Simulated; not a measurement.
# Run report: CH6S2Si2, molecular dynamics

CH6S2Si2, computed with UKS PBE-d4/def2-SVP.

The geometry comes from this level: PBE0-D4/def2-TZVP. Figures and captions count atoms from 1; the log counts them from 0 in places.

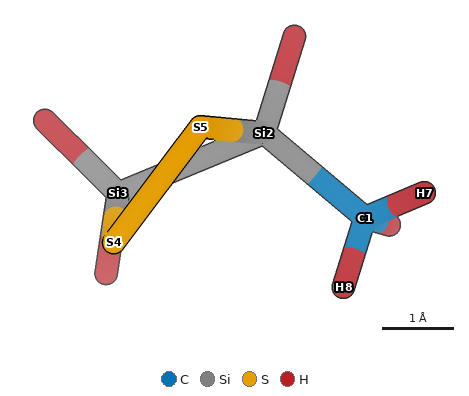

**Figure 1.** The input geometry (stick view, seen at a tilt; atoms are numbered from 1 in the order of the input). Bond lengths as drawn: C–H 1.09 Å, C–Si 1.86 Å, H–Si 1.49 Å, Si–Si 2.32 Å, S–S 2.11 Å and S–Si 2.16 to 2.17 Å.

Input file:
```yaml
crystal:
  periodic: [false, false, false]
  atoms:
    - {symbol: C, position_ang: [-1.680125, -0.355368, 0.506278]}
    - {symbol: Si, position_ang: [0.048292, 0.295537, 0.761833]}
    - {symbol: Si, position_ang: [1.621441, -0.425234, -0.782305]}
    - {symbol: S, position_ang: [0.870502, 1.217184, -1.974825]}
    - {symbol: S, position_ang: [0.381618, 2.222174, -0.181029]}
    - {symbol: H, position_ang: [-1.765751, -1.375835, 0.889557]}
    - {symbol: H, position_ang: [-2.402746, 0.272690, 1.032337]}
    - {symbol: H, position_ang: [-1.929755, -0.358306, -0.556336]}
    - {symbol: H, position_ang: [0.373813, 0.378935, 2.212331]}
    - {symbol: H, position_ang: [3.034296, -0.215455, -0.366826]}
    - {symbol: H, position_ang: [1.513812, -1.713222, -1.520515]}
basis:
  gaussian: {orbitals: def2-SVP}
magnetization: {spin_polarized: true, initial_magnetization: 0}
hamiltonian: {xc: {name: PBE}, dispersion: d4}
md: {timestep: 1 fs, n_steps: 30, ensemble: nve, temperature: 700, initial_velocities: maxwell_boltzmann, seed: 253}
```

Run as:
```bash
dft run in.yaml --threads 4 --pin off --events-out ev --progress --plain --max-ram 10444MiB
```

What the program printed:
```
Functional definition: PBE
  name "PBE"
  cite "Perdew, Burke & Ernzerhof, Phys. Rev. Lett. 77, 3865 (1996) doi:10.1103/PhysRevLett.77.3865"
  parent pbe
  parameter kappa = 0.804
  parameter beta = 0.06672455060314922
  exchange = pbe_x(kappa = kappa, mu = beta*pi^2/3)
  correlation = pbe_c(beta = beta)
1308 factors; their error is unknown
mean field evaluation 1: about -38523.5328 eV, gradient 3.7e1 eV
mean field evaluation 2: about -38513.5744 eV, gradient 5.2e1 eV
mean field evaluation 4: about -38530.3480 eV, gradient 4.0e0 eV
mean field evaluation 8: about -38530.3454 eV, gradient 1.4e-1 eV
mean field evaluation 16: about -38530.3455 eV, gradient 2.8e-5 eV
mean field -38530.34547364 eV, -1415.9640793503 hartree, gradient 2.8e-5 eV, S^2 0.000000; 0 other end points of the search recorded, 0 dependent functions left out
the calculation of the forces begins
reference -38530.34550943 eV, -1415.9640806653 hartree; 36, 36 occupied and 80, 80 virtual orbitals, 1308 factors
md step     0: t =     0.00 fs  T =   700.0 K  F+E_penalty+E_count = -38530.73404858 eV  E_kin = 0.814338 eV  conserved = -38529.91971059 eV  (30 SCF iters)
these checks for a lower state are left out or cut short: starts, cluster_reference, orbital_swaps, neighbouring_geometries, increment
1308 factors; their error is unknown
mean field -38530.29048001 eV, -1415.9620583715 hartree, gradient 1.0e-5 eV, S^2 0.000000; 0 other end points of the search recorded, 0 dependent functions left out
the calculation of the forces begins
reference -38530.29051571 eV, -1415.9620596834 hartree; 36, 36 occupied and 80, 80 virtual orbitals, 1308 factors
md step     1: t =     1.00 fs  T =   655.4 K  F+E_penalty+E_count = -38530.67951831 eV  E_kin = 0.762445 eV  conserved = -38529.91707335 eV  (32 SCF iters, 3 dispersion substeps)
[... from here on the SCF iterations and repeated set-up lines of each step are left out, up to the last step ...]
md step     2: t =     2.00 fs  T =   577.4 K  F+E_penalty+E_count = -38530.58349592 eV  E_kin = 0.671727 eV  conserved = -38529.91176889 eV  (31 SCF iters, 3 dispersion substeps)
md step     3: t =     3.00 fs  T =   529.3 K  F+E_penalty+E_count = -38530.52514229 eV  E_kin = 0.615730 eV  conserved = -38529.90941249 eV  (32 SCF iters, 3 dispersion substeps)
md step     4: t =     4.00 fs  T =   538.7 K  F+E_penalty+E_count = -38530.53902398 eV  E_kin = 0.626654 eV  conserved = -38529.91236983 eV  (33 SCF iters, 3 dispersion substeps)
md step     5: t =     5.00 fs  T =   572.3 K  F+E_penalty+E_count = -38530.58239168 eV  E_kin = 0.665825 eV  conserved = -38529.91656678 eV  (33 SCF iters, 3 dispersion substeps)
md step     6: t =     6.00 fs  T =   578.6 K  F+E_penalty+E_count = -38530.59093407 eV  E_kin = 0.673077 eV  conserved = -38529.91785665 eV  (33 SCF iters, 3 dispersion substeps)
md step     7: t =     7.00 fs  T =   536.4 K  F+E_penalty+E_count = -38530.54018010 eV  E_kin = 0.624042 eV  conserved = -38529.91613825 eV  (33 SCF iters, 3 dispersion substeps)
md step     8: t =     8.00 fs  T =   462.7 K  F+E_penalty+E_count = -38530.45174048 eV  E_kin = 0.538318 eV  conserved = -38529.91342212 eV  (33 SCF iters, 3 dispersion substeps)
md step     9: t =     9.00 fs  T =   388.9 K  F+E_penalty+E_count = -38530.36429002 eV  E_kin = 0.452411 eV  conserved = -38529.91187929 eV  (34 SCF iters, 3 dispersion substeps)
md step    10: t =    10.00 fs  T =   334.5 K  F+E_penalty+E_count = -38530.30103906 eV  E_kin = 0.389119 eV  conserved = -38529.91191958 eV  (34 SCF iters, 3 dispersion substeps)
md step    11: t =    11.00 fs  T =   302.4 K  F+E_penalty+E_count = -38530.26351399 eV  E_kin = 0.351744 eV  conserved = -38529.91177034 eV  (34 SCF iters, 3 dispersion substeps)
md step    12: t =    12.00 fs  T =   295.7 K  F+E_penalty+E_count = -38530.25490874 eV  E_kin = 0.343971 eV  conserved = -38529.91093726 eV  (34 SCF iters, 3 dispersion substeps)
md step    13: t =    13.00 fs  T =   322.0 K  F+E_penalty+E_count = -38530.28603800 eV  E_kin = 0.374543 eV  conserved = -38529.91149537 eV  (34 SCF iters, 3 dispersion substeps)
md step    14: t =    14.00 fs  T =   372.2 K  F+E_penalty+E_count = -38530.34729480 eV  E_kin = 0.433025 eV  conserved = -38529.91426986 eV  (35 SCF iters, 3 dispersion substeps)
md step    15: t =    15.00 fs  T =   413.1 K  F+E_penalty+E_count = -38530.39778910 eV  E_kin = 0.480561 eV  conserved = -38529.91722825 eV  (34 SCF iters, 3 dispersion substeps)
md step    16: t =    16.00 fs  T =   409.9 K  F+E_penalty+E_count = -38530.39493602 eV  E_kin = 0.476880 eV  conserved = -38529.91805644 eV  (35 SCF iters, 3 dispersion substeps)
md step    17: t =    17.00 fs  T =   356.9 K  F+E_penalty+E_count = -38530.33059884 eV  E_kin = 0.415146 eV  conserved = -38529.91545234 eV  (34 SCF iters, 3 dispersion substeps)
md step    18: t =    18.00 fs  T =   290.9 K  F+E_penalty+E_count = -38530.24900310 eV  E_kin = 0.338405 eV  conserved = -38529.91059804 eV  (59 SCF iters, 3 dispersion substeps)
md step    19: t =    19.00 fs  T =   270.5 K  F+E_penalty+E_count = -38530.22331606 eV  E_kin = 0.314725 eV  conserved = -38529.90859087 eV  (35 SCF iters, 3 dispersion substeps)
md step    20: t =    20.00 fs  T =   317.1 K  F+E_penalty+E_count = -38530.28155504 eV  E_kin = 0.368947 eV  conserved = -38529.91260842 eV  (35 SCF iters, 3 dispersion substeps)
md step    21: t =    21.00 fs  T =   384.4 K  F+E_penalty+E_count = -38530.36517992 eV  E_kin = 0.447222 eV  conserved = -38529.91795838 eV  (35 SCF iters, 3 dispersion substeps)
md step    22: t =    22.00 fs  T =   408.9 K  F+E_penalty+E_count = -38530.39449718 eV  E_kin = 0.475743 eV  conserved = -38529.91875383 eV  (35 SCF iters, 3 dispersion substeps)
md step    23: t =    23.00 fs  T =   375.6 K  F+E_penalty+E_count = -38530.35257622 eV  E_kin = 0.436917 eV  conserved = -38529.91565930 eV  (36 SCF iters, 3 dispersion substeps)
md step    24: t =    24.00 fs  T =   315.1 K  F+E_penalty+E_count = -38530.27979198 eV  E_kin = 0.366591 eV  conserved = -38529.91320143 eV  (35 SCF iters, 3 dispersion substeps)
md step    25: t =    25.00 fs  T =   257.1 K  F+E_penalty+E_count = -38530.21184747 eV  E_kin = 0.299091 eV  conserved = -38529.91275652 eV  (35 SCF iters, 3 dispersion substeps)
md step    26: t =    26.00 fs  T =   210.4 K  F+E_penalty+E_count = -38530.15718232 eV  E_kin = 0.244729 eV  conserved = -38529.91245377 eV  (36 SCF iters, 3 dispersion substeps)
md step    27: t =    27.00 fs  T =   179.3 K  F+E_penalty+E_count = -38530.12022595 eV  E_kin = 0.208628 eV  conserved = -38529.91159835 eV  (35 SCF iters, 3 dispersion substeps)
md step    28: t =    28.00 fs  T =   173.6 K  F+E_penalty+E_count = -38530.11294449 eV  E_kin = 0.201905 eV  conserved = -38529.91103985 eV  (36 SCF iters, 3 dispersion substeps)
md step    29: t =    29.00 fs  T =   199.3 K  F+E_penalty+E_count = -38530.14354523 eV  E_kin = 0.231869 eV  conserved = -38529.91167615 eV  (36 SCF iters, 3 dispersion substeps)
these checks for a lower state are left out or cut short: starts, cluster_reference, orbital_swaps, neighbouring_geometries, increment
1308 factors; their error is unknown
mean field evaluation 256: about -38529.8217 eV, gradient 1.5e-5 eV
mean field -38529.82168911 eV, -1415.9448306235 hartree, gradient 1.5e-5 eV, S^2 0.000000; 0 other end points of the search recorded, 0 dependent functions left out
the calculation of the forces begins
reference -38529.82172468 eV, -1415.9448319310 hartree; 36, 36 occupied and 80, 80 virtual orbitals, 1308 factors
1308 factors; their error is unknown
mean field -38529.82168911 eV, -1415.9448306235 hartree, gradient 1.4e-5 eV, S^2 0.000000; 2 other end points of the search recorded, 0 dependent functions left out
the calculation of the forces begins
reference -38529.82172468 eV, -1415.9448319310 hartree; 36, 36 occupied and 80, 80 virtual orbitals, 1308 factors
md step    30: t =    30.00 fs  T =   247.5 K  F+E_penalty+E_count = -38530.20190185 eV  E_kin = 0.287879 eV  conserved = -38529.91402323 eV  (49 SCF iters, 3 dispersion substeps)
```

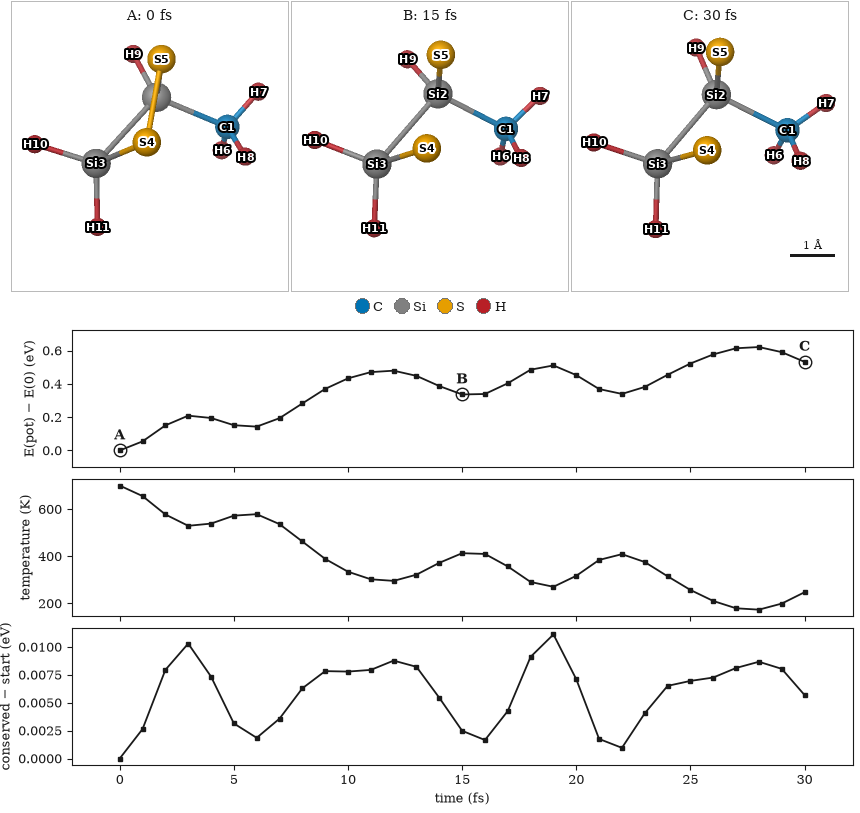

**Figure 2.** Frames of the molecular dynamics (ball-and-stick, seen at a tilt) above the curves, on which the letters mark them. The trajectory kept here has 31 frames over 30 fs. The temperature starts at 700 K, ranges from 174 to 700 K and averages 301 K over the second half. The potential energy ends 0.532 eV above its first value. The conserved quantity stays within 0.011 eV. After an unweighted best fit of the last frame on the first, the root-mean-square displacement is 0.16 Å, and H7 has moved furthest (0.27 Å).

```
Total energy: -38530.20193743 eV, -1415.9588044917 hartree
Atom 0 at    -1.683040    -0.429166     0.446752 Å, force    -0.268964     0.705986     0.117566 eV/Å
Atom 1 at     0.038285     0.304777     0.838630 Å, force    -0.675410     0.682955    -0.946210 eV/Å
Atom 2 at     1.586438    -0.442537    -0.757139 Å, force     1.198549     0.690531    -0.604817 eV/Å
Atom 3 at     0.891505     1.157705    -2.175747 Å, force    -0.436328     0.403348     2.079770 eV/Å
Atom 4 at     0.396288     2.322765    -0.036491 Å, force     0.304860    -1.046391    -1.477227 eV/Å
Atom 5 at    -1.568034    -1.461041     0.777086 Å, force    -0.128611    -0.868723     0.039559 eV/Å
Atom 6 at    -2.625193    -0.034250     0.957166 Å, force     1.038358    -0.004702    -0.439442 eV/Å
Atom 7 at    -1.800451    -0.412861    -0.666613 Å, force    -0.062278    -0.014979     0.381919 eV/Å
Atom 8 at     0.301588     0.511733     2.277812 Å, force     0.152070    -0.221274     0.501493 eV/Å
Atom 9 at     3.092818    -0.077244    -0.439081 Å, force    -1.034192    -0.413376     0.025550 eV/Å
Atom 10 at     1.577168    -1.741116    -1.554090 Å, force    -0.088055     0.086624     0.321839 eV/Å
Dipole moment:    -0.182161    -0.518454     0.344493 e Å
```

Trajectory as extended XYZ (Å, eV, eV/Å), 9 of the 31 frames kept, from step=0 to step=30:
```
11
Properties=species:S:1:pos:R:3:forces:R:3 step=0 time_fs=0.0 energy=-38530.73405 temperature=700.0
C    -1.6801   -0.3554    0.5063    0.1885   0.0345   0.0196
Si    0.0483    0.2955    0.7618    0.0683  -0.2141   0.1206
Si    1.6214   -0.4252   -0.7823    0.0101  -0.1936   0.1508
S     0.8705    1.2172   -1.9748    0.0091  -0.0428  -1.0103
S     0.3816    2.2222   -0.1810   -0.1280   0.8537   0.5244
H    -1.7658   -1.3758    0.8896   -0.0492  -0.5123   0.1935
H    -2.4027    0.2727    1.0323   -0.3625   0.3213   0.2683
H    -1.9298   -0.3583   -0.5563   -0.1073   0.0049  -0.5406
H     0.3738    0.3789    2.2123    0.0652   0.0173   0.3179
H     3.0343   -0.2155   -0.3668    0.3210   0.0237   0.1244
H     1.5138   -1.7132   -1.5205   -0.0154  -0.2926  -0.1686
11
Properties=species:S:1:pos:R:3:forces:R:3 step=4 time_fs=4.0 energy=-38530.53902 temperature=538.7
C    -1.6602   -0.3741    0.4981   -0.6091  -0.7208   0.1189
Si    0.0341    0.3242    0.7707    0.7885  -1.2608   0.5301
Si    1.6219   -0.4227   -0.7913   -1.9823   0.0472   0.3358
S     0.8763    1.1983   -2.0127   -0.1039   0.4955  -0.1922
S     0.3799    2.2260   -0.1439    0.0704   0.9001  -0.4293
H    -1.7896   -1.4350    0.9033    0.2333   0.8817  -0.5090
H    -2.3883    0.2621    1.0290   -0.2678   0.1101   0.0461
H    -1.8772   -0.3147   -0.5949   -0.0575  -0.2134   0.2596
H     0.4385    0.2793    2.2404   -0.1594   0.2183  -0.2302
H     2.9138   -0.2724   -0.2743    2.1802   0.3874   0.6344
H     1.5445   -1.6975   -1.4857   -0.0925  -0.8453  -0.5641
11
Properties=species:S:1:pos:R:3:forces:R:3 step=8 time_fs=8.0 energy=-38530.45174 temperature=462.7
C    -1.6474   -0.3982    0.4911   -1.2090   1.9496  -0.0335
Si    0.0240    0.3462    0.7823    1.0478  -1.9590   0.5225
Si    1.6142   -0.4206   -0.7980    0.7874  -0.9035   1.2238
S     0.8815    1.1817   -2.0517   -0.1677   0.8058   0.4138
S     0.3785    2.2340   -0.1087    0.2168   0.9048  -1.1003
H    -1.7845   -1.4051    0.8588    0.0644  -0.9021   0.1614
H    -2.4092    0.2646    1.0304    0.4683  -0.5971  -0.5326
H    -1.8357   -0.3017   -0.6068   -0.1170  -0.2523   0.3160
H     0.4807    0.2125    2.2398   -0.2432   0.3636  -0.3190
H     3.0478   -0.2804   -0.1185   -0.8650   0.0560  -0.7916
H     1.5638   -1.7822   -1.5211    0.0173   0.5342   0.1395
11
Properties=species:S:1:pos:R:3:forces:R:3 step=11 time_fs=11.0 energy=-38530.26351 temperature=302.4
C    -1.6474   -0.4038    0.4861   -0.0569   0.4553   0.2379
Si    0.0200    0.3558    0.7928    0.9243  -2.1486  -0.0625
Si    1.6101   -0.4218   -0.7989    1.2336  -1.0829   1.3427
S     0.8850    1.1717   -2.0797   -0.1925   0.8908   0.7813
S     0.3781    2.2430   -0.0856    0.2880   0.8330  -1.4074
H    -1.7701   -1.4388    0.8289    0.1571  -0.3118   0.0599
H    -2.3905    0.2177    0.9873   -0.6253   0.2632   0.2678
H    -1.8158   -0.3166   -0.5868   -0.2247  -0.1338  -0.6302
H     0.4893    0.1972    2.2099   -0.1144   0.3558   0.1680
H     3.0968   -0.2770   -0.0642   -1.4143  -0.0059  -1.1020
H     1.5786   -1.8090   -1.5422    0.0251   0.8848   0.3445
11
Properties=species:S:1:pos:R:3:forces:R:3 step=15 time_fs=15.0 energy=-38530.39779 temperature=413.1
C    -1.6484   -0.4080    0.4810   -0.5034  -0.5469  -0.2110
Si    0.0191    0.3585    0.8061    0.6704  -1.9423  -0.7061
Si    1.6100   -0.4281   -0.7938    0.0577  -0.1227   1.0385
S     0.8887    1.1622   -2.1137   -0.2031   0.8559   1.2268
S     0.3788    2.2583   -0.0608    0.3392   0.5734  -1.6019
H    -1.7295   -1.5001    0.7925    0.1611   0.9118  -0.1163
H    -2.4458    0.1857    0.9635   -0.2322  -0.0819   0.0991
H    -1.8145   -0.3540   -0.6231    0.0010  -0.0310   0.2517
H     0.4875    0.2229    2.1993   -0.0022   0.2677   0.5871
H     2.9890   -0.2716   -0.1309   -0.2428   0.1230  -0.5096
H     1.6007   -1.7408   -1.5308   -0.0458  -0.0071  -0.0582
11
Properties=species:S:1:pos:R:3:forces:R:3 step=19 time_fs=19.0 energy=-38530.22332 temperature=270.5
C    -1.6557   -0.4159    0.4736   -1.0472   1.3419  -0.3010
Si    0.0220    0.3506    0.8161    0.5555  -1.3662  -0.2229
Si    1.6090   -0.4350   -0.7835   -2.5725   0.6430  -0.0323
S     0.8915    1.1567   -2.1418   -0.2611   0.7367   1.6013
S     0.3811    2.2763   -0.0437    0.3564   0.1613  -1.6362
H    -1.6672   -1.4649    0.7493   -0.0478  -0.7567   0.4596
H    -2.5316    0.1430    0.9545    0.7998  -0.5991  -0.3541
H    -1.8158   -0.3946   -0.6357    0.0743   0.1504   0.3215
H     0.4802    0.2898    2.2621   -0.2305   0.1693  -0.1291
H     2.8781   -0.2422   -0.2599    2.4896   0.4977   0.7943
H     1.6155   -1.6780   -1.5310   -0.1165  -0.9783  -0.5010
11
Properties=species:S:1:pos:R:3:forces:R:3 step=22 time_fs=22.0 energy=-38530.39450 temperature=408.9
C    -1.6689   -0.4138    0.4658    0.7291  -0.4104   0.1268
Si    0.0261    0.3397    0.8226    0.3102  -0.7282   0.0858
Si    1.6009   -0.4383   -0.7753   -0.3012   0.3570  -0.0526
S     0.8928    1.1549   -2.1579   -0.3293   0.6252   1.8146
S     0.3840    2.2904   -0.0360    0.3608  -0.2006  -1.6185
H    -1.6230   -1.4822    0.7528   -0.0992  -0.0838   0.2087
H    -2.5328    0.0597    0.9201   -0.5058   0.3736   0.4683
H    -1.8101   -0.4123   -0.6157   -0.0294   0.1563  -0.6514
H     0.4546    0.3574    2.3048   -0.2952   0.0130  -0.5171
H     2.9910   -0.1788   -0.2999    0.2620   0.0485   0.0453
H     1.6159   -1.7132   -1.5729   -0.1020  -0.1506   0.0903
11
Properties=species:S:1:pos:R:3:forces:R:3 step=26 time_fs=26.0 energy=-38530.15718 temperature=210.4
C    -1.6789   -0.4162    0.4561    0.4317  -1.0112   0.0145
Si    0.0329    0.3219    0.8315   -0.2570   0.1419  -0.2782
Si    1.5894   -0.4410   -0.7649    1.7435   0.1433  -0.5068
S     0.8931    1.1551   -2.1716   -0.3893   0.4827   2.0136
S     0.3893    2.3082   -0.0325    0.3423  -0.6742  -1.5629
H    -1.5798   -1.5027    0.7776   -0.2280   0.6231  -0.2373
H    -2.5920   -0.0065    0.9309    0.2088   0.2265   0.0877
H    -1.8049   -0.4169   -0.6540    0.0066   0.0544   0.2633
H     0.3845    0.4469    2.2999   -0.0864  -0.1751  -0.1419
H     3.1574   -0.0944   -0.3482   -1.6898  -0.4826  -0.3269
H     1.6029   -1.7701   -1.6095   -0.0822   0.6711   0.6749
11
Properties=species:S:1:pos:R:3:forces:R:3 step=30 time_fs=30.0 energy=-38530.20190 temperature=247.5
C    -1.6830   -0.4292    0.4468   -0.2690   0.7060   0.1176
Si    0.0383    0.3048    0.8386   -0.6754   0.6830  -0.9462
Si    1.5864   -0.4425   -0.7571    1.1985   0.6905  -0.6048
S     0.8915    1.1577   -2.1757   -0.4363   0.4033   2.0798
S     0.3963    2.3228   -0.0365    0.3049  -1.0464  -1.4772
H    -1.5680   -1.4610    0.7771   -0.1286  -0.8687   0.0396
H    -2.6252   -0.0343    0.9572    1.0384  -0.0047  -0.4394
H    -1.8005   -0.4129   -0.6666   -0.0623  -0.0150   0.3819
H     0.3016    0.5117    2.2778    0.1521  -0.2213   0.5015
H     3.0928   -0.0772   -0.4391   -1.0342  -0.4134   0.0255
H     1.5772   -1.7411   -1.5541   -0.0881   0.0866   0.3218
```

Results in brief:

| quantity | value |
| --- | --- |
| outcome | finished |
| mean temperature over the second half | 301 K |
| trajectory | 30 steps, 30 fs |
| ensemble | nve |
| temperature in the input | 700 K |
| time step | 1 fs |
| potential energy (last step) | −38530.2019 eV |
| mean-field energy (last step) | −38529.8217 eV |
| dispersion energy (last step) | −0.3802 eV |
| SCF solution under orbital rotations (last step) | stable |
| largest force (length of the vector) (last step) | 2.163 eV/Å |
| dipole moment (last step) | 3.12 D |
| hardware | 4 threads of Arm Neoverse V2, 23 GiB of memory available, shared host |
| wall time | 62 s (CPU time 3.9 min) |
| peak memory | 0.21 GiB |

Notes:

So short a trajectory is not equilibrated.
